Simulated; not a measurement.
# Formation energy of V_F in InF₃

An F vacancy (V_F) in InF₃ (R3̄c), in a supercell of 64 atoms. The energies are PBEsol results of an electronic-structure code. Zero on the horizontal axis is the valence edge.

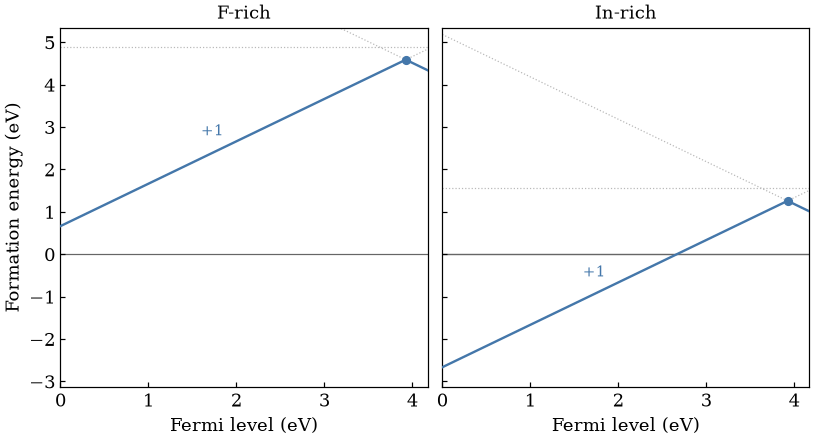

As the Fermi level rises through the gap, the lowest state goes +1 → −1. The transition level is ε(+1/−1) = 3.93 eV above the valence edge. 0 is never the lowest state: the defect goes from +1 straight to −1, which is called negative-U behaviour. Going from F-rich to In-rich conditions lowers all formation energies by 3.33 eV and leaves the transition levels where they are. Dotted lines continue the other charge states. Under In-rich conditions the energy falls below zero for some positions of the Fermi level, where the crystal would take up the defect by itself. Each limit is set by that element alone; where another compound of these elements is stable, the true range is narrower. Charge states from +1 to −1 were run. The corrections for finite cell size reach 0.34 eV. PBEsol gives a gap of 4.17 eV, probably less than the measured one, and it can misplace deep levels by an eV or more.

Values given without a source come from calculations.

Wall times in the study that this comes from, which may hold more runs than are used here, all on 4 threads of Arm Neoverse V1, shared host:

| run | level | formula | atoms | charge | k-mesh | cutoff | runs | wall time |
| --- | --- | --- | --- | --- | --- | --- | --- | --- |
| relaxation of atoms | PBEsol | In16F47 | 63 | -1 | 1×1×1 | 420 eV | 1 | 2.1 min |
| relaxation of atoms | PBEsol, spin-polarised | In16F47 | 63 | 0 | 1×1×1 | 420 eV | 1 | 3.5 min |
| relaxation of atoms | PBEsol | In16F47 | 63 | +1 | 1×1×1 | 420 eV | 1 | 1.7 min |
| relaxation of atoms and bands | PBEsol | InF3 | 8 | 0 | 2×2×2 | 420 eV | 1 | 4.7 s |
| SCF, from a saved state | PBEsol | In16F47 | 63 | -1 | 2×2×2 | 420 eV | 1 | 1.8 min |
| SCF, from a saved state | PBEsol, spin-polarised | In16F47 | 63 | 0 | 2×2×2 | 420 eV | 2 | 4.1 to 4.3 min each |
| SCF and fields at the nuclei, from a saved state | PBEsol, spin-polarised | In16F47 | 63 | 0 | 2×2×2 | 420 eV | 1 | 4.3 min |
| SCF, from a saved state | PBEsol | In16F47 | 63 | +1 | 2×2×2 | 420 eV | 1 | 95 s |
| SCF and bands | PBEsol | InF3 | 8 | 0 | 4×4×4 | 420 eV | 1 | 4.6 s |
| place-levels (post-processing) | PBEsol | In16F47 | 63 | 0 | – | – | 1 | 0.35 s |

Each time is that of one step. Some steps read the files of earlier runs, which need not all be listed here.
